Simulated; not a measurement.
**Run report: Al₈FeN₈, geometry relaxation (part 1 of 2)**

The run: geometry relaxation of Al₈FeN₈ (defect cell, 17 atoms in the cell). Method and program: DFT PBE, scalar-relativistic, plane waves, PAW, PAW set soft_1, spin-polarised.

The structure derives from an entry of the Crystallography Open Database. It belongs to a series of runs on one base structure; here: start relaxed. Figures and captions count atoms from 1; the log counts them from 0 in places.

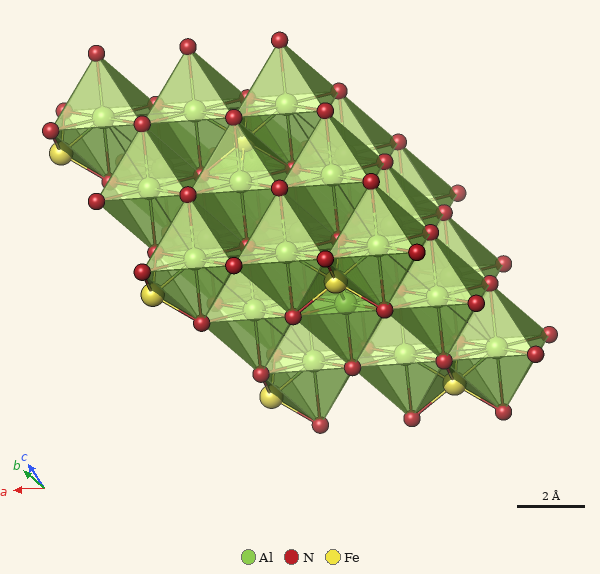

Figure 1. The structure as given in the input (polyhedral view of the cell of the calculation, seen at an oblique angle; polyhedra are completed across the faces of the cell). An atom can appear more than once, as a periodic image.

### Input file
```yaml
accuracy: low
crystal:
  lattice:
    - [0.0, 3.938, 3.938]
    - [3.938, 0.0, 3.938]
    - [3.938, 3.938, 0.0]
  atoms:
    - { symbol: Al, position: [0.0, 0.0, 0.0] }
    - { symbol: "N", position: [0.25, 0.25, 0.25] }
    - { symbol: Al, position: [0.0, 0.0, 0.5] }
    - { symbol: "N", position: [0.25, 0.25, 0.75] }
    - { symbol: Al, position: [0.0, 0.5, 0.0] }
    - { symbol: "N", position: [0.25, 0.75, 0.25] }
    - { symbol: Al, position: [0.0, 0.5, 0.5] }
    - { symbol: "N", position: [0.25, 0.75, 0.75] }
    - { symbol: Al, position: [0.5, 0.0, 0.0] }
    - { symbol: "N", position: [0.75, 0.25, 0.25] }
    - { symbol: Al, position: [0.5, 0.0, 0.5] }
    - { symbol: "N", position: [0.75, 0.25, 0.75] }
    - { symbol: Al, position: [0.5, 0.5, 0.0] }
    - { symbol: "N", position: [0.75, 0.75, 0.25] }
    - { symbol: Al, position: [0.5, 0.5, 0.5] }
    - { symbol: "N", position: [0.75, 0.75, 0.75] }
    - { symbol: Fe, position: [0.3754759, 0.8726283, 0.8743381], spin: 2.5 }
magnetization:
  spin_polarized: true
basis:
  ecutwfc: 420.0
kpoints:
  mp_grid: { grid: [2, 2, 2] }
hamiltonian:
  xc: pbe
  pseudopotentials: { kind: paw, paw: { folder: soft_1 } }
scf:
  occupations: { method: fermi_dirac, width: 0.05 }
  lower_state_search: "off"
relax:
  f_tol: 0.08
  max_steps: 25
  adjacent_minimum: "off"
```

Machine: 1 thread of Arm Neoverse V1, 24 GiB of memory available, shared host.

Run as:
```bash
dft run input.yaml --threads 1 --pin off --max-ram 3072MiB --backend cpu --events-out ev --progress --plain --runs-dir out
```

### What the program printed
```
Engine: dft, aarch64-unknown-linux-gnu
Pseudopotentials: kind: paw
Pseudopotential: Al, paw, valence charge 3, recommended cutoff 420 eV (normal), [file]
Pseudopotential: N, paw, valence charge 5, recommended cutoff 420 eV (normal), [file]
Pseudopotential: Fe, paw, valence charge 16, recommended cutoff 420 eV (normal), [file]
Functional definition: PBE
  parameter kappa = 0.804
  parameter beta = 0.06672455060314922
  exchange = pbe_x(kappa = kappa, mu = beta*pi^2/3)
  correlation = pbe_c(beta = beta)
Crystal: 17 atoms, lattice volume = 122.140 Å³
Basis set: ecut = 420 eV, 2421 PW (Γ), exchange–correlation on 80×80×80 points (8 copies of the dense FFT grid, shifted against one another)
Bands: 59, of which v1, the nominal top of the filled ones, is band 40 counted from 1 (39 counted from 0)
Symmetry: 1 space group operations
Space group: P1 (ITA 1), of the structure as read, at distance tolerance 5.0e-5 Å
Magnetic group: BNS 1.1 (UNI 1), of the structure as read, at distance tolerance 5.0e-5 Å
k-points: 8
Non-local potential: Al, projectors of the file, l = 0: 2, l = 1: 2, l = 2: 1
Non-local potential: N, projectors of the file, l = 0: 2, l = 1: 2, l = 2: 1
Non-local potential: Fe, projectors of the file, l = 0: 3, l = 1: 2, l = 2: 3, l = 3: 1
PAW form: soft (Blöchl's): semilocal exchange-correlation on the pseudo side does not see the compensation charge
PAW one-centre angular grid: Al, 110 points (default); XC on 64 Gauss nodes
PAW one-centre angular grid: N, 110 points (default); XC on 64 Gauss nodes
PAW one-centre angular grid: Fe, 590 points (default); XC on 64 Gauss nodes
Initial density: superposition of atomic densities (chi_scale 0.1, normalization cell, long waves kept (reshape's long-wave potential 0.07 eV rms))
Starting moments: Σ|m| = 2.5 μB on 1 of 17 sites
Initial wavefunctions: pseudopotential atomic-orbital guess
Functional: x = pbe(κ = 0.804, μ = 0.2195149727645171), c = pbe(β = 0.06672455060314922)
SCF iter   1: F=—  HF=-11877.146696 eV  |F-HF|=—  |Δ(HF+E_count)|=         —  Δρ=2.40e-1 (↑9.26e-2 ↓2.40e-1)  dr2=1.66e2  dr2_m=7.42e0  M=0.082 μB ∫|m|=0.273 μB  β_m=0.30  ethr=3.10e-3  ⟨swp⟩=11.4  Hψ=5510  notcnv=0  defer=11
preconditioner: auto → Resta (q_TF=auto, 2.543 Å⁻¹)  ε∞=3.9  [insulator: Δε(μ)=0.398 eV  Ē_g=16.866 eV  σ=0.050 eV  W_gap=0.56  n_scr=26 (ndim 8)  ℏωp=28.5 eV  f_vac=0.000  D(μ)=9.32/eV (n_scr^D=112)  ε∞_Penn≈3.9]
spin=Collinear: Resta preconditioning applied to the charge; magnetization (m = ρ↑ − ρ↓) channel mixes plain (no charge-response kernel on spin).
SCF iter   2: F=—  HF=-11850.554984 eV  |F-HF|=—  |Δ(HF+E_count)|=    2.66e1  Δρ=6.87e-2 (↑6.87e-2 ↓4.71e-2)  dr2=1.27e1  dr2_m=5.77e-1  M=1.999 μB ∫|m|=2.002 μB  β_m=0.30  ethr=3.10e-3  ⟨swp⟩=4.3  Hψ=2633  notcnv=0  defer=186
SCF iter   3: F=—  HF=-11846.574977 eV  |F-HF|=—  |Δ(HF+E_count)|=    3.98e0  Δρ=3.77e-2 (↑3.19e-2 ↓3.77e-2)  dr2=6.28e0  dr2_m=3.96e-1  M=1.970 μB ∫|m|=1.973 μB  β_m=0.30  ethr=3.10e-3  ⟨swp⟩=3.3  Hψ=1898  notcnv=0  defer=174
SCF iter   4: F=—  HF=-11844.514932 eV  |F-HF|=—  |Δ(HF+E_count)|=    2.06e0  Δρ=2.22e-2 (↑2.22e-2 ↓1.58e-2)  dr2=5.68e-1  dr2_m=1.45e-1  M=1.999 μB ∫|m|=2.004 μB  β_m=1.00  ethr=3.10e-3  ⟨swp⟩=3.8  Hψ=1850  notcnv=0  defer=166
SCF iter   5: F=—  HF=-11844.483595 eV  |F-HF|=—  |Δ(HF+E_count)|=   3.13e-2  Δρ=9.91e-3 (↑9.91e-3 ↓9.35e-3)  dr2=2.30e-1  dr2_m=2.41e-3  M=2.000 μB ∫|m|=2.011 μB  β_m=0.30  ethr=7.10e-4  ⟨swp⟩=2.8  Hψ=1366  notcnv=0  defer=166
SCF iter   6: F=—  HF=-11844.471339 eV  |F-HF|=—  |Δ(HF+E_count)|=   1.23e-2  Δρ=3.42e-3 (↑3.42e-3 ↓3.02e-3)  dr2=6.44e-2  dr2_m=6.72e-4  M=2.000 μB ∫|m|=2.011 μB  β_m=1.00  ethr=2.88e-4  ⟨swp⟩=3.1  Hψ=1423  notcnv=0  defer=166
SCF iter   7: F=—  HF=-11844.464366 eV  |F-HF|=—  |Δ(HF+E_count)|=   6.97e-3  Δρ=1.07e-3 (↑1.07e-3 ↓9.14e-4)  dr2=1.77e-3  dr2_m=5.83e-4  M=2.000 μB ∫|m|=2.011 μB  β_m=0.30  ethr=8.05e-5  ⟨swp⟩=2.0  Hψ=1163  notcnv=0  defer=166
SCF iter   8: F=—  HF=-11844.465439 eV  |F-HF|=—  |Δ(HF+E_count)|=   1.07e-3  Δρ=9.08e-4 (↑9.08e-4 ↓7.75e-4)  dr2=3.29e-4  dr2_m=6.85e-4  M=2.000 μB ∫|m|=2.011 μB  β_m=0.30  ethr=2.21e-6  ⟨swp⟩=2.0  Hψ=1488  notcnv=0  defer=166
Mixer restart at iter 8: flushing history
spin-set hold released at iteration 8 (site moments contracting): the magnetisation degrees of freedom join the quasi-Newton model from the next iteration; the mixer history was flushed
SCF iter   9: F=—  HF=-11844.467154 eV  |F-HF|=—  |Δ(HF+E_count)|=   1.72e-3  Δρ=8.68e-4 (↑6.79e-4 ↓8.68e-4)  dr2=1.79e-4  dr2_m=6.14e-4  M=2.000 μB ∫|m|=2.011 μB  β_m=0.65  ethr=4.11e-7  ⟨swp⟩=2.0  Hψ=1416  notcnv=0  defer=166
SCF iter  10: F=—  HF=-11844.469980 eV  |F-HF|=—  |Δ(HF+E_count)|=   2.83e-3  Δρ=1.08e-3 (↑1.08e-3 ↓7.48e-4)  dr2=3.54e-3  dr2_m=3.98e-5  M=2.000 μB ∫|m|=2.010 μB  β_m=0.50  ethr=2.24e-7  ⟨swp⟩=3.2  Hψ=1741  notcnv=0  defer=166
SCF iter  11: F=—  HF=-11844.469401 eV  |F-HF|=—  |Δ(HF+E_count)|=   5.79e-4  Δρ=4.23e-4 (↑5.69e-5 ↓4.23e-4)  dr2=1.72e-4  dr2_m=6.20e-5  M=2.000 μB ∫|m|=2.010 μB  β_m=0.59  ethr=2.24e-7  ⟨swp⟩=3.0  Hψ=1671  notcnv=0  defer=166
SCF iter  12: F=-11844.469383 eV  HF=-11844.469382 eV  |F-HF|=2.01e-7  |Δ(HF+E_count)|=   1.83e-5  Δρ=6.22e-5 (↑6.22e-5 ↓5.93e-5)  dr2=1.21e-6  dr2_m=3.77e-6  M=2.000 μB ∫|m|=2.010 μB  ethr=1.25e-7  ⟨swp⟩=2.6  Hψ=2600  notcnv=0
SCF 1 converged in 12 iterations: F = -11844.469383 eV  dr2 = 1.21e-6
  greatest PAW one-centre occupation: 1.009 electrons in one spin orbital (limit 2), on the Fe atom at site 16 (counted from 0), in its partial waves of l = 1
relax step   1: F+E_penalty+E_count = -11844.46938259 eV  Δ(F+E_penalty+E_count) = +0.000e0 eV  max|allowed force component| = 9.389e0 eV/Å  Δτ_max = 0.0000 Å  (12 SCF iters, dr2 threshold 1.00e-4 eV, accepted)
Initial density: handed on by an earlier stage of this run
Starting moments: Σ|m| = 2.5 μB on 1 of 17 sites; this step starts from the density that it was given
Initial wavefunctions: those handed on with the density
SCF iter   1: F=—  HF=-11851.622344 eV  |F-HF|=—  |Δ(HF+E_count)|=         —  Δρ=3.92e-2 (↑2.93e-2 ↓3.92e-2)  dr2=5.88e0  dr2_m=5.91e-2  M=1.999 μB ∫|m|=2.029 μB  β_m=0.30  ethr=3.10e-3  ⟨swp⟩=6.4  Hψ=3306  notcnv=0  defer=83
preconditioner: auto → Resta (q_TF=auto, 2.543 Å⁻¹)  ε∞=4.5  [insulator: Δε(μ)=0.402 eV  Ē_g=15.181 eV  σ=0.050 eV  W_gap=0.81  n_scr=26 (ndim 8)  ℏωp=28.5 eV  f_vac=0.000  D(μ)=2.23/eV (n_scr^D=14)  ε∞_Penn≈4.5]
spin=Collinear: Resta preconditioning applied to the charge; magnetization (m = ρ↑ − ρ↓) channel mixes plain (no charge-response kernel on spin).
SCF iter   2: F=—  HF=-11851.144292 eV  |F-HF|=—  |Δ(HF+E_count)|=   4.78e-1  Δρ=1.82e-2 (↑1.53e-2 ↓1.82e-2)  dr2=1.05e0  dr2_m=5.66e-3  M=2.000 μB ∫|m|=2.010 μB  β_m=0.26  ethr=3.10e-3  ⟨swp⟩=2.4  Hψ=1847  notcnv=0  defer=174
SCF iter   3: F=—  HF=-11850.965226 eV  |F-HF|=—  |Δ(HF+E_count)|=   1.79e-1  Δρ=7.40e-3 (↑5.14e-3 ↓7.40e-3)  dr2=1.80e-1  dr2_m=9.66e-3  M=2.000 μB ∫|m|=2.017 μB  β_m=0.45  ethr=1.31e-3  ⟨swp⟩=2.1  Hψ=1255  notcnv=0  defer=186
SCF iter   4: F=—  HF=-11850.933269 eV  |F-HF|=—  |Δ(HF+E_count)|=   3.20e-2  Δρ=2.11e-3 (↑1.38e-3 ↓2.11e-3)  dr2=1.09e-2  dr2_m=6.60e-4  M=2.000 μB ∫|m|=2.017 μB  β_m=0.45  ethr=2.25e-4  ⟨swp⟩=2.1  Hψ=1231  notcnv=0  defer=189
SCF iter   5: F=—  HF=-11850.931283 eV  |F-HF|=—  |Δ(HF+E_count)|=   1.99e-3  Δρ=1.22e-3 (↑5.37e-4 ↓1.22e-3)  dr2=3.36e-3  dr2_m=2.89e-4  M=2.000 μB ∫|m|=2.018 μB  β_m=0.72  ethr=1.36e-5  ⟨swp⟩=2.4  Hψ=1539  notcnv=0  defer=189
SCF iter   6: F=—  HF=-11850.930856 eV  |F-HF|=—  |Δ(HF+E_count)|=   4.27e-4  Δρ=2.36e-4 (↑1.13e-4 ↓2.36e-4)  dr2=1.00e-4  dr2_m=1.07e-5  M=2.000 μB ∫|m|=2.020 μB  β_m=0.67  ethr=4.20e-6  ⟨swp⟩=2.5  Hψ=1193  notcnv=0  defer=189
SCF iter   7: F=—  HF=-11850.930836 eV  |F-HF|=—  |Δ(HF+E_count)|=   2.04e-5  Δρ=1.45e-4 (↑4.47e-5 ↓1.45e-4)  dr2=1.76e-5  dr2_m=7.88e-6  M=2.000 μB ∫|m|=2.020 μB  β_m=0.75  ethr=1.25e-7  ⟨swp⟩=2.0  Hψ=2938  notcnv=0
SCF iter   8: F=-11850.930832 eV  HF=-11850.930836 eV  |F-HF|=4.81e-6  |Δ(HF+E_count)|=   2.40e-7  Δρ=8.23e-5 (↑2.55e-5 ↓8.23e-5)  dr2=6.13e-6  dr2_m=2.60e-6  M=2.000 μB ∫|m|=2.020 μB  ethr=2.20e-8  ⟨swp⟩=3.2  Hψ=1986  notcnv=0
SCF 2 converged in 8 iterations: F = -11850.930832 eV  dr2 = 6.13e-6
  greatest PAW one-centre occupation: 1.006 electrons in one spin orbital (limit 2), on the Fe atom at site 16 (counted from 0), in its partial waves of l = 1
relax step   2: F+E_penalty+E_count = -11850.93083150 eV  Δ(F+E_penalty+E_count) = -6.461e0 eV  max|allowed force component| = 4.433e0 eV/Å  Δτ_max = 0.1118 Å  (8 SCF iters, dr2 threshold 1.00e-4 eV, accepted)
SCF iter   1: F=—  HF=-11854.181754 eV  |F-HF|=—  |Δ(HF+E_count)|=         —  Δρ=3.94e-2 (↑2.59e-2 ↓3.94e-2)  dr2=6.03e0  dr2_m=8.14e-2  M=2.043 μB ∫|m|=2.104 μB  β_m=0.30  ethr=3.10e-3  ⟨swp⟩=5.8  Hψ=3090  notcnv=0  defer=78
preconditioner: auto → Resta (q_TF=auto, 2.543 Å⁻¹)  ε∞=4.6  [insulator: Δε(μ)=0.278 eV  Ē_g=15.005 eV  σ=0.050 eV  W_gap=0.77  n_scr=26 (ndim 8)  ℏωp=28.5 eV  f_vac=0.000  D(μ)=2.38/eV (n_scr^D=14)  ε∞_Penn≈4.6]
spin=Collinear: Resta preconditioning applied to the charge; magnetization (m = ρ↑ − ρ↓) channel mixes plain (no charge-response kernel on spin).
SCF iter   2: F=—  HF=-11853.737141 eV  |F-HF|=—  |Δ(HF+E_count)|=   4.45e-1  Δρ=1.96e-2 (↑1.96e-2 ↓1.81e-2)  dr2=1.36e0  dr2_m=2.25e-3  M=2.000 μB ∫|m|=2.030 μB  β_m=0.26  ethr=3.10e-3  ⟨swp⟩=2.8  Hψ=1885  notcnv=0  defer=164
SCF iter   3: F=—  HF=-11853.513120 eV  |F-HF|=—  |Δ(HF+E_count)|=   2.24e-1  Δρ=7.02e-3 (↑6.12e-3 ↓7.02e-3)  dr2=2.57e-1  dr2_m=1.11e-2  M=2.000 μB ∫|m|=2.049 μB  β_m=0.45  ethr=1.70e-3  ⟨swp⟩=2.0  Hψ=1272  notcnv=0  defer=183
SCF iter   4: F=—  HF=-11853.440063 eV  |F-HF|=—  |Δ(HF+E_count)|=   7.31e-2  Δρ=1.47e-3 (↑1.27e-3 ↓1.47e-3)  dr2=7.48e-3  dr2_m=3.73e-4  M=2.000 μB ∫|m|=2.053 μB  β_m=0.47  ethr=3.22e-4  ⟨swp⟩=2.7  Hψ=1326  notcnv=0  defer=184
SCF iter   5: F=—  HF=-11853.438397 eV  |F-HF|=—  |Δ(HF+E_count)|=   1.67e-3  Δρ=6.22e-4 (↑4.66e-4 ↓6.22e-4)  dr2=7.33e-4  dr2_m=7.03e-5  M=2.000 μB ∫|m|=2.054 μB  β_m=0.62  ethr=9.35e-6  ⟨swp⟩=2.1  Hψ=1343  notcnv=0  defer=184
SCF iter   6: F=—  HF=-11853.438404 eV  |F-HF|=—  |Δ(HF+E_count)|=   7.52e-6  Δρ=1.66e-4 (↑1.66e-4 ↓1.58e-4)  dr2=7.86e-5  dr2_m=9.33e-6  M=2.000 μB ∫|m|=2.056 μB  β_m=0.71  ethr=1.25e-7  ⟨swp⟩=2.2  Hψ=2839  notcnv=0
SCF iter   7: F=-11853.438396 eV  HF=-11853.438401 eV  |F-HF|=5.65e-6  |Δ(HF+E_count)|=   2.73e-6  Δρ=6.59e-5 (↑6.59e-5 ↓4.93e-5)  dr2=7.86e-6  dr2_m=2.42e-6  M=2.000 μB ∫|m|=2.056 μB  ethr=9.83e-8  ⟨swp⟩=3.0  Hψ=2284  notcnv=0
SCF 3 converged in 7 iterations: F = -11853.438396 eV  dr2 = 7.86e-6
  greatest PAW one-centre occupation: 1.003 electrons in one spin orbital (limit 2), on the Fe atom at site 16 (counted from 0), in its partial waves of l = 1
relax step   3: F+E_penalty+E_count = -11853.43839566 eV  Δ(F+E_penalty+E_count) = -2.508e0 eV  max|allowed force component| = 1.567e-1 eV/Å  Δτ_max = 0.1156 Å  (7 SCF iters, dr2 threshold 1.00e-4 eV, accepted)
SCF iter   1: F=—  HF=-11853.440148 eV  |F-HF|=—  |Δ(HF+E_count)|=         —  Δρ=4.25e-4 (↑3.83e-4 ↓4.25e-4)  dr2=7.69e-4  dr2_m=2.53e-5  M=2.000 μB ∫|m|=2.056 μB  β_m=0.30  ethr=4.59e-5  ⟨swp⟩=3.1  Hψ=1395  notcnv=0  defer=172
preconditioner: auto → Resta (q_TF=auto, 2.543 Å⁻¹)  ε∞=4.6  [insulator: Δε(μ)=0.312 eV  Ē_g=14.988 eV  σ=0.050 eV  W_gap=0.81  n_scr=26 (ndim 8)  ℏωp=28.5 eV  f_vac=0.000  D(μ)=2.27/eV (n_scr^D=14)  ε∞_Penn≈4.6]
spin=Collinear: Resta preconditioning applied to the charge; magnetization (m = ρ↑ − ρ↓) channel mixes plain (no charge-response kernel on spin).
SCF iter   2: F=—  HF=-11853.440033 eV  |F-HF|=—  |Δ(HF+E_count)|=   1.15e-4  Δρ=2.90e-4 (↑1.98e-4 ↓2.90e-4)  dr2=2.85e-4  dr2_m=1.54e-5  M=2.000 μB ∫|m|=2.056 μB  β_m=0.36  ethr=9.61e-7  ⟨swp⟩=2.0  Hψ=1151  notcnv=0  defer=172
SCF iter   3: F=—  HF=-11853.439983 eV  |F-HF|=—  |Δ(HF+E_count)|=   4.94e-5  Δρ=1.85e-4 (↑1.67e-4 ↓1.85e-4)  dr2=1.34e-4  dr2_m=6.18e-6  M=2.000 μB ∫|m|=2.056 μB  β_m=0.44  ethr=3.57e-7  ⟨swp⟩=2.3  Hψ=1125  notcnv=0  defer=172
SCF iter   4: F=—  HF=-11853.439957 eV  |F-HF|=—  |Δ(HF+E_count)|=   2.60e-5  Δρ=5.27e-5 (↑2.68e-5 ↓5.27e-5)  dr2=2.94e-6  dr2_m=8.74e-7  M=2.000 μB ∫|m|=2.056 μB  β_m=0.72  ethr=1.67e-7  ⟨swp⟩=2.0  Hψ=1189  notcnv=0  defer=172
SCF iter   5: F=—  HF=-11853.439961 eV  |F-HF|=—  |Δ(HF+E_count)|=   3.38e-6  Δρ=2.26e-5 (↑1.23e-5 ↓2.26e-5)  dr2=9.60e-7  dr2_m=8.92e-8  M=2.000 μB ∫|m|=2.056 μB  β_m=0.84  ethr=3.67e-9  ⟨swp⟩=2.0  Hψ=1356  notcnv=0  defer=172
SCF iter   6: F=—  HF=-11853.439961 eV  |F-HF|=—  |Δ(HF+E_count)|=   1.25e-8  Δρ=9.26e-6 (↑7.30e-6 ↓9.26e-6)  dr2=2.65e-7  dr2_m=7.63e-9  M=2.000 μB ∫|m|=2.056 μB  β_m=0.74  ethr=1.20e-9  ⟨swp⟩=2.0  Hψ=1342  notcnv=0  defer=172
SCF iter   7: F=-11853.439961 eV  HF=-11853.439961 eV  |F-HF|=3.22e-9  |Δ(HF+E_count)|=   5.62e-8  Δρ=1.84e-6 (↑1.34e-6 ↓1.84e-6)  dr2=7.01e-9  dr2_m=7.34e-10  M=2.000 μB ∫|m|=2.056 μB  ethr=1.25e-10  ⟨swp⟩=4.0  Hψ=2524  notcnv=0
SCF 4 converged in 7 iterations: F = -11853.439961 eV  dr2 = 7.01e-9
  greatest PAW one-centre occupation: 1.004 electrons in one spin orbital (limit 2), on the Fe atom at site 16 (counted from 0), in its partial waves of l = 1
relax step   4: F+E_penalty+E_count = -11853.43996070 eV  Δ(F+E_penalty+E_count) = -1.565e-3 eV  max|allowed force component| = 8.022e-2 eV/Å  Δτ_max = 0.0027 Å  (7 SCF iters, accepted)
SCF iter   1: F=—  HF=-11853.440120 eV  |F-HF|=—  |Δ(HF+E_count)|=         —  Δρ=1.81e-4 (↑9.33e-5 ↓1.81e-4)  dr2=4.86e-5  dr2_m=1.21e-5  M=2.000 μB ∫|m|=2.057 μB  β_m=0.30  ethr=7.04e-7  ⟨swp⟩=2.2  Hψ=1599  notcnv=0  defer=172
preconditioner: auto → Resta (q_TF=auto, 2.543 Å⁻¹)  ε∞=4.6  [insulator: Δε(μ)=0.316 eV  Ē_g=14.987 eV  σ=0.050 eV  W_gap=0.81  n_scr=26 (ndim 8)  ℏωp=28.5 eV  f_vac=0.000  D(μ)=2.26/eV (n_scr^D=14)  ε∞_Penn≈4.6]
spin=Collinear: Resta preconditioning applied to the charge; magnetization (m = ρ↑ − ρ↓) channel mixes plain (no charge-response kernel on spin).
SCF iter   2: F=—  HF=-11853.440117 eV  |F-HF|=—  |Δ(HF+E_count)|=   3.13e-6  Δρ=1.26e-4 (↑6.47e-5 ↓1.26e-4)  dr2=1.93e-5  dr2_m=6.40e-6  M=2.000 μB ∫|m|=2.057 μB  β_m=0.58  ethr=6.07e-8  ⟨swp⟩=1.0  Hψ=1088  notcnv=0  defer=172
SCF iter   3: F=—  HF=-11853.440117 eV  |F-HF|=—  |Δ(HF+E_count)|=   9.43e-8  Δρ=7.29e-5 (↑5.48e-5 ↓7.29e-5)  dr2=1.63e-5  dr2_m=4.77e-7  M=2.000 μB ∫|m|=2.056 μB  β_m=0.46  ethr=2.42e-8  ⟨swp⟩=2.0  Hψ=1408  notcnv=0  defer=172
SCF iter   4: F=—  HF=-11853.440115 eV  |F-HF|=—  |Δ(HF+E_count)|=   1.80e-6  Δρ=3.16e-5 (↑1.32e-5 ↓3.16e-5)  dr2=1.06e-6  dr2_m=3.04e-7  M=2.000 μB ∫|m|=2.057 μB  β_m=0.59  ethr=2.04e-8  ⟨swp⟩=2.0  Hψ=923  notcnv=0  defer=172
SCF iter   5: F=—  HF=-11853.440115 eV  |F-HF|=—  |Δ(HF+E_count)|=   2.91e-7  Δρ=1.10e-5 (↑2.82e-6 ↓1.10e-5)  dr2=1.05e-7  dr2_m=3.54e-8  M=2.000 μB ∫|m|=2.057 μB  β_m=0.63  ethr=1.33e-9  ⟨swp⟩=2.0  Hψ=1229  notcnv=0  defer=172
SCF iter   6: F=-11853.440115 eV  HF=-11853.440115 eV  |F-HF|=1.64e-9  |Δ(HF+E_count)|=   4.17e-8  Δρ=2.54e-6 (↑1.33e-6 ↓2.54e-6)  dr2=3.83e-9  dr2_m=2.29e-9  M=2.000 μB ∫|m|=2.057 μB  ethr=1.25e-10  ⟨swp⟩=4.0  Hψ=2498  notcnv=0
SCF 5 converged in 6 iterations: F = -11853.440115 eV  dr2 = 3.83e-9
relax step   5: F+E_penalty+E_count = -11853.44011518 eV  Δ(F+E_penalty+E_count) = -1.545e-4 eV  max|allowed force component| = 3.893e-2 eV/Å  Δτ_max = 0.0010 Å  (6 SCF iters, accepted)
```

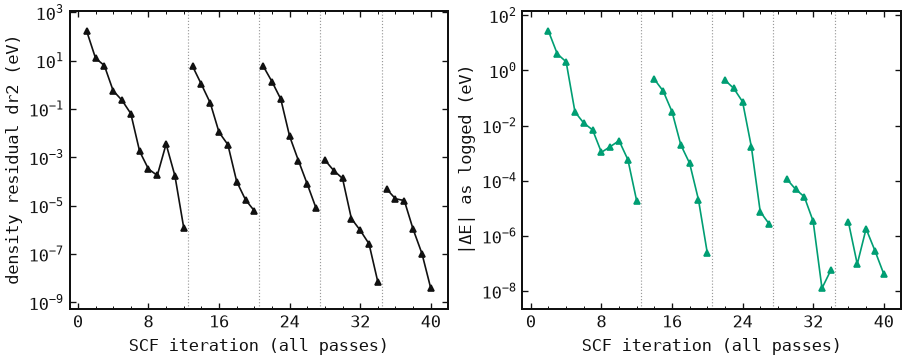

Figure 2. Convergence of the self-consistent field: density residual dr2 and size of the energy change against the SCF iteration. The dotted lines part the SCF passes of the relaxation: geometry steps, rejected trials and re-solves on a re-selected basis. The 5 passes take 6 to 12 iterations each, 40 in all.

The PBE relaxation behind this (17 atoms in its input) needed 37 s of wall time on one thread of Arm Neoverse V1. The machine was shared with other jobs. The program was a development build.
